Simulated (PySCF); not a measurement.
**NaN (triplet) at other levels of theory**

What do other methods print for NaN (triplet)?

Computed with PySCF 2.14.0. Level: method and basis as typed in the scripts.

3 further runs of the same task are left out: 3 that didn't finish.

**1. Starting geometry**

NaN (triplet): 2 atoms, charge 0, spin multiplicity 3.

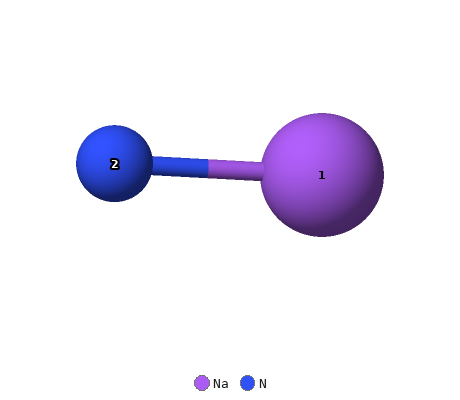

As it starts; sodium purple, nitrogen blue; atoms are numbered from 1 in the order of the file.

**2. Base script**

Input file input.py:

```python
from pyscf import gto, scf
from pyscf.hessian import thermo

mol = gto.M(
    atom='Na 0 0 0; N 0 0 2.23',
    basis='crenbl',
    ecp={'Na': 'crenbl', 'N': 'crenbl'},
    charge=0,
    spin=2,
    verbose=4,
)
mf = scf.UHF(mol)
mf = mf.newton()
mf.kernel()
hess = mf.Hessian().kernel()
print('wavenumber (cm^-1) =', thermo.harmonic_analysis(mol, hess)['freq_wavenumber'].round(1))
mf.dip_moment()
print('orbital energies (hartree):', [e[max(0, n-3):n+3].round(4) for e, n in zip(mf.mo_energy, mol.nelec)])
```

On the command line:

```sh
OMP_NUM_THREADS=1 python input.py
```

Log:

```text
PySCF version 2.14.0

[INPUT] verbose = 4
[INPUT] num. atoms = 2
[INPUT] num. electrons = 14
[INPUT] charge = 0
[INPUT] spin (= nelec alpha-beta = 2S) = 2
[INPUT] symmetry False subgroup None
[INPUT] Mole.unit = angstrom
[INPUT] Symbol           X                Y                Z      unit          X                Y                Z       unit  Magmom
[INPUT]  1 Na     0.000000000000   0.000000000000   0.000000000000 AA    0.000000000000   0.000000000000   0.000000000000 Bohr   0.0
[INPUT]  2 N      0.000000000000   0.000000000000   2.230000000000 AA    0.000000000000   0.000000000000   4.214089257780 Bohr   0.0

nuclear repulsion = 10.6784638974888
number of shells = 18
number of NR pGTOs = 34
number of NR cGTOs = 34
basis = crenbl
ecp = {'Na': 'crenbl', 'N': 'crenbl'}

******** <class 'pyscf.soscf.newton_ah.SecondOrderUHF'> ********
method = SecondOrderUHF
initial guess = minao
damping factor = 0
level_shift factor = 0
DIIS = <class 'pyscf.scf.diis.CDIIS'>
diis_start_cycle = 1
diis_space = 8
diis_damp = 0
SCF conv_tol = 1e-09
SCF conv_tol_grad = None
SCF max_cycles = 50
direct_scf = True
direct_scf_tol = 1e-13
number electrons alpha = 8  beta = 6
******** <class 'pyscf.scf.uhf.UHF'> Newton solver flags ********
SCF tol = 1e-09
conv_tol_grad = None
max. SCF cycles = 50
direct_scf = True
direct_scf_tol = 1e-13
max_cycle_inner = 12
max_stepsize = 0.05
ah_start_tol = 1e+09
ah_level_shift = 0
ah_conv_tol = 1e-12
ah_lindep = 1e-14
ah_start_cycle = 1
ah_max_cycle = 40
ah_grad_trust_region = 2.5
kf_interval = 4
kf_trust_region = 5
canonicalization = True
Set conv_tol_grad to 3.16228e-05
[... the frontier-level lines of each cycle are left out ...]

Initial guess E= -57.0312574660055  |g|= 0.285836
macro= 0  E= -57.0519830974636  delta_E= -0.0207256  |g|= 0.0255573  3 KF 12 JK
macro= 1  E= -57.0626804052675  delta_E= -0.0106973  |g|= 0.0451677  3 KF 21 JK
macro= 2  E= -57.0682394891176  delta_E= -0.00555908  |g|= 0.011706  3 KF 12 JK
macro= 3  E= -57.0684046494632  delta_E= -0.00016516  |g|= 6.64841e-05  3 KF 12 JK
macro= 4  E= -57.0684046494649  delta_E= -1.76215e-12  |g|= 1.0897e-05  1 KF 2 JK
Canonicalize SCF orbitals
macro X = 5  E=-57.0684046494649  |g|= 1.0897e-05  total 14 KF 65 JK
converged SCF energy = -57.0684046494649  <S^2> = 2.857212  2S+1 = 3.5254571
wavenumber (cm^-1) = [391.4]
Dipole moment(X, Y, Z, Debye):  0.00000,  0.00000,  0.10374
orbital energies (hartree): [array([-0.5855, -0.584 , -0.584 ,  0.0325,  0.1844,  0.4193]), array([-1.5073, -0.7462, -0.1724,  0.0702,  0.1275,  0.1275])]
```

It took 1.3 s on 1 thread of Arm Neoverse V2, shared host; peak memory 0.13 GiB.

Base result: E(SCF) = -57.068405 Eh, 5 macro-iterations, ⟨S²⟩ = 2.857, μ = 0.10 D, wavenumbers 391 cm⁻¹.

⟨S²⟩ = 2.86 against 2.00 for a pure state: the determinant is spin-contaminated. The bond length is a typed value, not an optimised one, so the wavenumber is not that of the minimum. The triplet is typed in the script; nothing here shows that it is the ground state.

**3. CCSD(T)**

Edit 1 changes step after the SCF: frequency → ccsd(t).

Input file input.py:

```python
from pyscf import gto, scf, cc

mol = gto.M(
    atom='Na 0 0 0; N 0 0 2.23',
    basis='crenbl',
    ecp={'Na': 'crenbl', 'N': 'crenbl'},
    charge=0,
    spin=2,
    verbose=4,
)
mf = scf.UHF(mol)
mf = mf.newton()
mf.kernel()
mycc = cc.CCSD(mf)
mycc.kernel()
mycc.ccsd_t()
mf.dip_moment()
print('orbital energies (hartree):', [e[max(0, n-3):n+3].round(4) for e, n in zip(mf.mo_energy, mol.nelec)])
```

On the command line:

```sh
OMP_NUM_THREADS=1 python input.py
```

Log:

```text
PySCF version 2.14.0

[INPUT] verbose = 4
[INPUT] num. atoms = 2
[INPUT] num. electrons = 14
[INPUT] charge = 0
[INPUT] spin (= nelec alpha-beta = 2S) = 2
[INPUT] symmetry False subgroup None
[INPUT] Mole.unit = angstrom
[INPUT] Symbol           X                Y                Z      unit          X                Y                Z       unit  Magmom
[INPUT]  1 Na     0.000000000000   0.000000000000   0.000000000000 AA    0.000000000000   0.000000000000   0.000000000000 Bohr   0.0
[INPUT]  2 N      0.000000000000   0.000000000000   2.230000000000 AA    0.000000000000   0.000000000000   4.214089257780 Bohr   0.0

nuclear repulsion = 10.6784638974888
number of shells = 18
number of NR pGTOs = 34
number of NR cGTOs = 34
basis = crenbl
ecp = {'Na': 'crenbl', 'N': 'crenbl'}

******** <class 'pyscf.soscf.newton_ah.SecondOrderUHF'> ********
method = SecondOrderUHF
initial guess = minao
damping factor = 0
level_shift factor = 0
DIIS = <class 'pyscf.scf.diis.CDIIS'>
diis_start_cycle = 1
diis_space = 8
diis_damp = 0
SCF conv_tol = 1e-09
SCF conv_tol_grad = None
SCF max_cycles = 50
direct_scf = True
direct_scf_tol = 1e-13
number electrons alpha = 8  beta = 6
******** <class 'pyscf.scf.uhf.UHF'> Newton solver flags ********
SCF tol = 1e-09
conv_tol_grad = None
max. SCF cycles = 50
direct_scf = True
direct_scf_tol = 1e-13
max_cycle_inner = 12
max_stepsize = 0.05
ah_start_tol = 1e+09
ah_level_shift = 0
ah_conv_tol = 1e-12
ah_lindep = 1e-14
ah_start_cycle = 1
ah_max_cycle = 40
ah_grad_trust_region = 2.5
kf_interval = 4
kf_trust_region = 5
canonicalization = True
Set conv_tol_grad to 3.16228e-05
[... the frontier-level lines of each cycle are left out ...]

Initial guess E= -57.0312574660055  |g|= 0.285836
macro= 0  E= -57.0519830974636  delta_E= -0.0207256  |g|= 0.0255573  3 KF 12 JK
macro= 1  E= -57.0626804052675  delta_E= -0.0106973  |g|= 0.0451677  3 KF 21 JK
macro= 2  E= -57.0682394891176  delta_E= -0.00555908  |g|= 0.011706  3 KF 12 JK
macro= 3  E= -57.0684046494632  delta_E= -0.00016516  |g|= 6.64841e-05  3 KF 12 JK
macro= 4  E= -57.0684046494649  delta_E= -1.76215e-12  |g|= 1.0897e-05  1 KF 2 JK
Canonicalize SCF orbitals
macro X = 5  E=-57.0684046494649  |g|= 1.0897e-05  total 14 KF 65 JK
converged SCF energy = -57.0684046494649  <S^2> = 2.857212  2S+1 = 3.5254571

******** <class 'pyscf.cc.uccsd.UCCSD'> ********
CC2 = 0
CCSD nocc = (np.int64(8), np.int64(6)), nmo = (34, 34)
max_cycle = 50
direct = 0
conv_tol = 1e-07
conv_tol_normt = 1e-06
diis_space = 6
diis_start_cycle = 0
diis_start_energy_diff = 1e+09
Init t2, MP2 energy = -0.160581236641739
Init E_corr(UCCSD) = -0.160581236763414
cycle = 1  E_corr(UCCSD) = -0.166700164110627  dE = -0.00611892735  norm(t1,t2) = 0.066034
cycle = 2  E_corr(UCCSD) = -0.171253333404297  dE = -0.00455316929  norm(t1,t2) = 0.0499955
cycle = 3  E_corr(UCCSD) = -0.178237997156301  dE = -0.00698466375  norm(t1,t2) = 0.0466712
cycle = 4  E_corr(UCCSD) = -0.181827064869462  dE = -0.00358906771  norm(t1,t2) = 0.0307379
cycle = 5  E_corr(UCCSD) = -0.182347182525564  dE = -0.000520117656  norm(t1,t2) = 0.0128928
cycle = 6  E_corr(UCCSD) = -0.182742172701282  dE = -0.000394990176  norm(t1,t2) = 0.0078433
cycle = 7  E_corr(UCCSD) = -0.183354806052562  dE = -0.000612633351  norm(t1,t2) = 0.00655905
cycle = 8  E_corr(UCCSD) = -0.183303801949714  dE = 5.10041028e-05  norm(t1,t2) = 0.0055915
cycle = 9  E_corr(UCCSD) = -0.18384917141368  dE = -0.000545369464  norm(t1,t2) = 0.00462852
cycle = 10  E_corr(UCCSD) = -0.184136913875398  dE = -0.000287742462  norm(t1,t2) = 0.00299935
cycle = 11  E_corr(UCCSD) = -0.184260979268113  dE = -0.000124065393  norm(t1,t2) = 0.00184149
cycle = 12  E_corr(UCCSD) = -0.184257341905303  dE = 3.63736281e-06  norm(t1,t2) = 0.00105216
cycle = 13  E_corr(UCCSD) = -0.184235062552582  dE = 2.22793527e-05  norm(t1,t2) = 0.000406987
cycle = 14  E_corr(UCCSD) = -0.184222575551908  dE = 1.24870007e-05  norm(t1,t2) = 0.000174522
cycle = 15  E_corr(UCCSD) = -0.184222007859506  dE = 5.67692403e-07  norm(t1,t2) = 7.14216e-05
cycle = 16  E_corr(UCCSD) = -0.184222395734158  dE = -3.87874652e-07  norm(t1,t2) = 3.00197e-05
cycle = 17  E_corr(UCCSD) = -0.184222994184469  dE = -5.98450311e-07  norm(t1,t2) = 1.59082e-05
cycle = 18  E_corr(UCCSD) = -0.184223018710449  dE = -2.45259799e-08  norm(t1,t2) = 9.68521e-06
cycle = 19  E_corr(UCCSD) = -0.184222795603846  dE = 2.23106603e-07  norm(t1,t2) = 5.80374e-06
cycle = 20  E_corr(UCCSD) = -0.18422257200928  dE = 2.23594566e-07  norm(t1,t2) = 3.83436e-06
cycle = 21  E_corr(UCCSD) = -0.184222529059964  dE = 4.29493159e-08  norm(t1,t2) = 2.56582e-06
cycle = 22  E_corr(UCCSD) = -0.184222575866522  dE = -4.68065582e-08  norm(t1,t2) = 1.96142e-06
cycle = 23  E_corr(UCCSD) = -0.184222608862166  dE = -3.29956437e-08  norm(t1,t2) = 1.43062e-06
cycle = 24  E_corr(UCCSD) = -0.184222600885804  dE = 7.97636163e-09  norm(t1,t2) = 9.27328e-07
UCCSD converged
E(UCCSD) = -57.25262725035073  E_corr = -0.1842226008858042
UCCSD(T) correction = -0.00278921608459426
Dipole moment(X, Y, Z, Debye):  0.00000,  0.00000,  0.10374
orbital energies (hartree): [array([-0.5855, -0.584 , -0.584 ,  0.0325,  0.1844,  0.4193]), array([-1.5073, -0.7462, -0.1724,  0.0702,  0.1275,  0.1275])]
```

Wall time 3.4 s (1 thread of Arm Neoverse V2, shared host); peak memory 0.17 GiB.

This run: E(SCF) = -57.068405 Eh (no change), 5 macro-iterations, E(CCSD) − E(SCF) = -0.18422 Eh, (T) = -0.00279 Eh, ⟨S²⟩ = 2.857, μ = 0.10 D (of the SCF density).

The bond length is a typed value, not an optimised one.

**4. TDHF**

Edit 2 changes step after the SCF: frequency → tddft; number of roots: none → 6.

Input file input.py:

```python
from pyscf import gto, scf, tdscf

mol = gto.M(
    atom='Na 0 0 0; N 0 0 2.23',
    basis='crenbl',
    ecp={'Na': 'crenbl', 'N': 'crenbl'},
    charge=0,
    spin=2,
    verbose=4,
)
mf = scf.UHF(mol)
mf = mf.newton()
mf.kernel()
td = tdscf.TDHF(mf)
td.nstates = 6
td.kernel()
td.analyze(verbose=3)
mf.dip_moment()
print('orbital energies (hartree):', [e[max(0, n-3):n+3].round(4) for e, n in zip(mf.mo_energy, mol.nelec)])
```

On the command line:

```sh
OMP_NUM_THREADS=1 python input.py
```

Log:

```text
PySCF version 2.14.0

[INPUT] verbose = 4
[INPUT] num. atoms = 2
[INPUT] num. electrons = 14
[INPUT] charge = 0
[INPUT] spin (= nelec alpha-beta = 2S) = 2
[INPUT] symmetry False subgroup None
[INPUT] Mole.unit = angstrom
[INPUT] Symbol           X                Y                Z      unit          X                Y                Z       unit  Magmom
[INPUT]  1 Na     0.000000000000   0.000000000000   0.000000000000 AA    0.000000000000   0.000000000000   0.000000000000 Bohr   0.0
[INPUT]  2 N      0.000000000000   0.000000000000   2.230000000000 AA    0.000000000000   0.000000000000   4.214089257780 Bohr   0.0

nuclear repulsion = 10.6784638974888
number of shells = 18
number of NR pGTOs = 34
number of NR cGTOs = 34
basis = crenbl
ecp = {'Na': 'crenbl', 'N': 'crenbl'}

******** <class 'pyscf.soscf.newton_ah.SecondOrderUHF'> ********
method = SecondOrderUHF
initial guess = minao
damping factor = 0
level_shift factor = 0
DIIS = <class 'pyscf.scf.diis.CDIIS'>
diis_start_cycle = 1
diis_space = 8
diis_damp = 0
SCF conv_tol = 1e-09
SCF conv_tol_grad = None
SCF max_cycles = 50
direct_scf = True
direct_scf_tol = 1e-13
number electrons alpha = 8  beta = 6
******** <class 'pyscf.scf.uhf.UHF'> Newton solver flags ********
SCF tol = 1e-09
conv_tol_grad = None
max. SCF cycles = 50
direct_scf = True
direct_scf_tol = 1e-13
max_cycle_inner = 12
max_stepsize = 0.05
ah_start_tol = 1e+09
ah_level_shift = 0
ah_conv_tol = 1e-12
ah_lindep = 1e-14
ah_start_cycle = 1
ah_max_cycle = 40
ah_grad_trust_region = 2.5
kf_interval = 4
kf_trust_region = 5
canonicalization = True
Set conv_tol_grad to 3.16228e-05
[... the frontier-level lines of each cycle are left out ...]

Initial guess E= -57.0312574660055  |g|= 0.285836
macro= 0  E= -57.0519830974636  delta_E= -0.0207256  |g|= 0.0255573  3 KF 12 JK
macro= 1  E= -57.0626804052675  delta_E= -0.0106973  |g|= 0.0451677  3 KF 21 JK
macro= 2  E= -57.0682394891176  delta_E= -0.00555908  |g|= 0.011706  3 KF 12 JK
macro= 3  E= -57.0684046494632  delta_E= -0.00016516  |g|= 6.64841e-05  3 KF 12 JK
macro= 4  E= -57.0684046494649  delta_E= -1.76215e-12  |g|= 1.0897e-05  1 KF 2 JK
Canonicalize SCF orbitals
macro X = 5  E=-57.0684046494649  |g|= 1.0897e-05  total 14 KF 65 JK
converged SCF energy = -57.0684046494649  <S^2> = 2.857212  2S+1 = 3.5254571

******** <class 'pyscf.tdscf.uhf.TDHF'> for <class 'pyscf.scf.uhf.UHF'> ********
nstates = 6
deg_eia_thresh = 1.000e-03
wfnsym = None
conv_tol = 1e-05
eigh lindep = 1e-12
eigh level_shift = 0
eigh max_cycle = 100

Excitation energies (eV)
[ 1.95356702  2.39168424  2.39168424  4.93429129 11.12774456 11.21628933]

** Excitation energies and oscillator strengths **
Excited State   1:      1.95357 eV    634.66 nm  f=0.1375
Excited State   2:      2.39168 eV    518.40 nm  f=0.0004
Excited State   3:      2.39168 eV    518.40 nm  f=0.0004
Excited State   4:      4.93429 eV    251.27 nm  f=0.0629
Excited State   5:     11.12774 eV    111.42 nm  f=0.1856
Excited State   6:     11.21629 eV    110.54 nm  f=0.2482
Dipole moment(X, Y, Z, Debye):  0.00000,  0.00000,  0.10374
orbital energies (hartree): [array([-0.5855, -0.584 , -0.584 ,  0.0325,  0.1844,  0.4193]), array([-1.5073, -0.7462, -0.1724,  0.0702,  0.1275,  0.1275])]
```

It took 2.3 s on 1 thread of Arm Neoverse V2, shared host.

Outcome: E(SCF) = -57.068405 Eh (no change), 5 macro-iterations, ⟨S²⟩ = 2.857, μ = 0.10 D, excitations 1.95, 2.39, 2.39, 4.93, 11.13 eV.

The bond length is a typed value, not an optimised one.

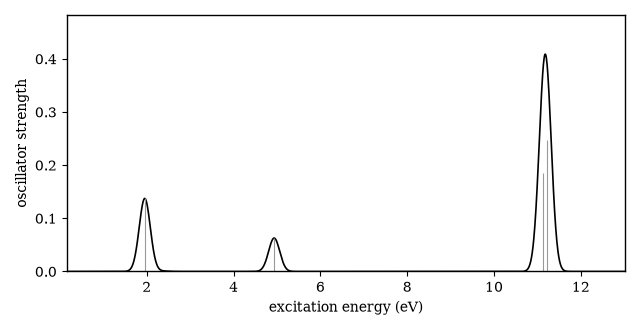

The absorption lines that the run found. Lines are broadened to a width of 0.30 eV (Gaussian).

**5. Bhandhlyp (UKS)**

Edit 3 changes functional: none (Hartree–Fock) → bhandhlyp; SCF type: UHF → UKS; step after the SCF: frequency → analyze.

Input file input.py:

```python
from pyscf import gto, dft

mol = gto.M(
    atom='Na 0 0 0; N 0 0 2.23',
    basis='crenbl',
    ecp={'Na': 'crenbl', 'N': 'crenbl'},
    charge=0,
    spin=2,
    verbose=4,
)
mf = dft.UKS(mol, xc='bhandhlyp')
mf = mf.newton()
mf.kernel()
mf.mulliken_pop()
mf.dip_moment()
print('orbital energies (hartree):', [e[max(0, n-3):n+3].round(4) for e, n in zip(mf.mo_energy, mol.nelec)])
```

On the command line:

```sh
OMP_NUM_THREADS=1 python input.py
```

Log:

```text
PySCF version 2.14.0

[INPUT] verbose = 4
[INPUT] num. atoms = 2
[INPUT] num. electrons = 14
[INPUT] charge = 0
[INPUT] spin (= nelec alpha-beta = 2S) = 2
[INPUT] symmetry False subgroup None
[INPUT] Mole.unit = angstrom
[INPUT] Symbol           X                Y                Z      unit          X                Y                Z       unit  Magmom
[INPUT]  1 Na     0.000000000000   0.000000000000   0.000000000000 AA    0.000000000000   0.000000000000   0.000000000000 Bohr   0.0
[INPUT]  2 N      0.000000000000   0.000000000000   2.230000000000 AA    0.000000000000   0.000000000000   4.214089257780 Bohr   0.0

nuclear repulsion = 10.6784638974888
number of shells = 18
number of NR pGTOs = 34
number of NR cGTOs = 34
basis = crenbl
ecp = {'Na': 'crenbl', 'N': 'crenbl'}

******** <class 'pyscf.soscf.newton_ah.SecondOrderUKS'> ********
method = SecondOrderUKS
initial guess = minao
damping factor = 0
level_shift factor = 0
DIIS = <class 'pyscf.scf.diis.CDIIS'>
diis_start_cycle = 1
diis_space = 8
diis_damp = 0
SCF conv_tol = 1e-09
SCF conv_tol_grad = None
SCF max_cycles = 50
direct_scf = True
direct_scf_tol = 1e-13
number electrons alpha = 8  beta = 6
XC library pyscf.dft.libxc version 7.0.0
    S. Lehtola, C. Steigemann, M. J.T. Oliveira, and M. A.L. Marques.,  SoftwareX 7, 1–5 (2018)
XC functionals = bhandhlyp
    A. D. Becke.,  J. Chem. Phys. 98, 1372 (1993)
    Defined through Gaussian implementation.
radial grids:
    Treutler-Ahlrichs [JCP 102, 346 (1995); DOI:10.1063/1.469408] (M4) radial grids

becke partition: Becke, JCP 88, 2547 (1988); DOI:10.1063/1.454033
pruning grids: <function nwchem_prune>
grids dens level: 3
symmetrized grids: False
atomic radii adjust function: <function treutler_atomic_radii_adjust>
small_rho_cutoff = 0
******** <class 'pyscf.dft.uks.UKS'> Newton solver flags ********
SCF tol = 1e-09
conv_tol_grad = None
max. SCF cycles = 50
direct_scf = True
direct_scf_tol = 1e-13
max_cycle_inner = 12
max_stepsize = 0.05
ah_start_tol = 1e+09
ah_level_shift = 0
ah_conv_tol = 1e-12
ah_lindep = 1e-14
ah_start_cycle = 1
ah_max_cycle = 40
ah_grad_trust_region = 2.5
kf_interval = 4
kf_trust_region = 5
canonicalization = True
Set conv_tol_grad to 3.16228e-05
tot grids = 32008
[... the frontier-level lines of each cycle are left out ...]

Initial guess E= -57.4933184440651  |g|= 0.188254
macro= 0  E= -57.5166746343383  delta_E= -0.0233562  |g|= 0.088139  3 KF 19 JK
macro= 1  E= -57.5195243675246  delta_E= -0.00284973  |g|= 0.012655  3 KF 9 JK
macro= 2  E= -57.5196003689287  delta_E= -7.60014e-05  |g|= 0.00268408  2 KF 7 JK
macro= 3  E= -57.5196009918518  delta_E= -6.22923e-07  |g|= 5.43669e-05  2 KF 8 JK
macro= 4  E= -57.5196009918522  delta_E= -3.97904e-13  |g|= 7.36911e-06  1 KF 2 JK
Canonicalize SCF orbitals
macro X = 5  E=-57.5196009918522  |g|= 7.36911e-06  total 12 KF 51 JK
converged SCF energy = -57.5196009918522  <S^2> = 2.278175  2S+1 = 3.1800472
 ** Mulliken pop       alpha | beta **
pop of  0 Na 2s       -0.03883 | -0.03972
pop of  0 Na 3s        0.58544 | 0.59539
pop of  0 Na 4s        0.46323 | 0.44886
pop of  0 Na 5s       -0.01370 | -0.01669
pop of  0 Na 6s        0.04525 | 0.36017
pop of  0 Na 7s       -0.00368 | 0.11317
pop of  0 Na 2px       0.02733 | 0.02732
pop of  0 Na 2py       0.02733 | 0.02732
pop of  0 Na 2pz       0.02756 | 0.02744
pop of  0 Na 3px       0.24605 | 0.24606
pop of  0 Na 3py       0.24605 | 0.24606
pop of  0 Na 3pz       0.24767 | 0.24679
pop of  0 Na 4px       0.48408 | 0.48374
pop of  0 Na 4py       0.48408 | 0.48374
pop of  0 Na 4pz       0.48699 | 0.48539
pop of  0 Na 5px       0.24272 | 0.24275
pop of  0 Na 5py       0.24272 | 0.24275
pop of  0 Na 5pz       0.23806 | 0.23960
pop of  1 N 2s       -0.03163 | -0.02837
pop of  1 N 3s        0.52301 | 0.46151
pop of  1 N 4s        0.18216 | 0.12378
pop of  1 N 5s        0.32656 | 0.43765
pop of  1 N 2px       0.01628 | 0.00000
pop of  1 N 2py       0.01628 | 0.00000
pop of  1 N 2pz       0.01495 | 0.00661
pop of  1 N 3px       0.18323 | 0.00000
pop of  1 N 3py       0.18323 | 0.00000
pop of  1 N 3pz       0.16953 | 0.07589
pop of  1 N 4px       0.44095 | -0.00000
pop of  1 N 4py       0.44095 | -0.00000
pop of  1 N 4pz       0.41745 | 0.19678
pop of  1 N 5px       0.35937 | 0.00013
pop of  1 N 5py       0.35937 | 0.00013
pop of  1 N 5pz       0.35999 | 0.26576
In total             8.00000 | 6.00000
 ** Mulliken atomic charges   ( Nelec_alpha | Nelec_beta ) **
charge of  0Na =      0.50155  (     4.03832      4.46014 )
charge of  1N =     -0.50155  (     3.96168      1.53986 )
Dipole moment(X, Y, Z, Debye):  0.00000,  0.00000, -5.44982
orbital energies (hartree): [array([-0.3236, -0.3236, -0.296 , -0.0335,  0.1097,  0.3992]), array([-1.2926, -0.5982, -0.1596, -0.0183,  0.0642,  0.0642])]
```

It took 3.7 s on 1 thread of Arm Neoverse V2, shared host; peak memory 0.2 GiB.

Result: E(SCF) = -57.519601 Eh, 5 macro-iterations, ⟨S²⟩ = 2.278, μ = 5.45 D (reversed against the base).

The bond length is a typed value, not an optimised one.

**6. Comparison**

```tsv
run	E(SCF) (hartree)	from base (eV)	cycles	gap, α spin (eV)	SCF dipole (D)	after the SCF
base	-57.068405	0	5 macro	16.78	0.10	highest mode 391 cm⁻¹
CCSD(T)	-57.068405	0.0000	5 macro	16.78	0.10	CCSD(T) correlation -5.089 eV
TDHF	-57.068405	0.0000	5 macro	16.78	0.10	lowest root found 1.95 eV
bhandhlyp (UKS)	-57.519601	not comparable	5 macro	7.14	5.45	n/a
```

Wall time on 1 thread of Arm Neoverse V2, shared host, start-up included: base 1.3 s; CCSD(T) 3.4 s; TDHF 2.3 s; bhandhlyp (UKS) 3.7 s.

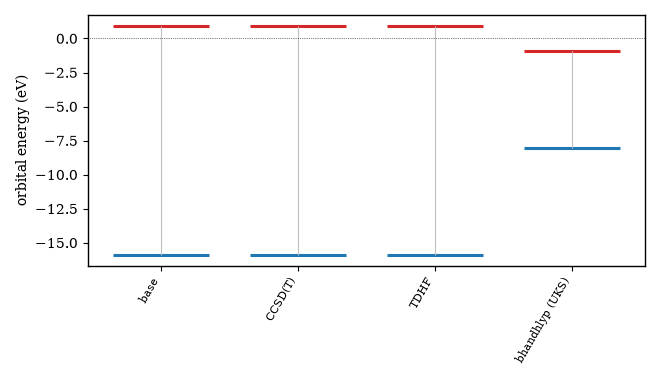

Highest filled (blue) and lowest empty (red) level of each run. Open-shell runs show the α spin alone.

**Reading.** Total energies of different functionals can't be compared with each other; differences within one functional can.
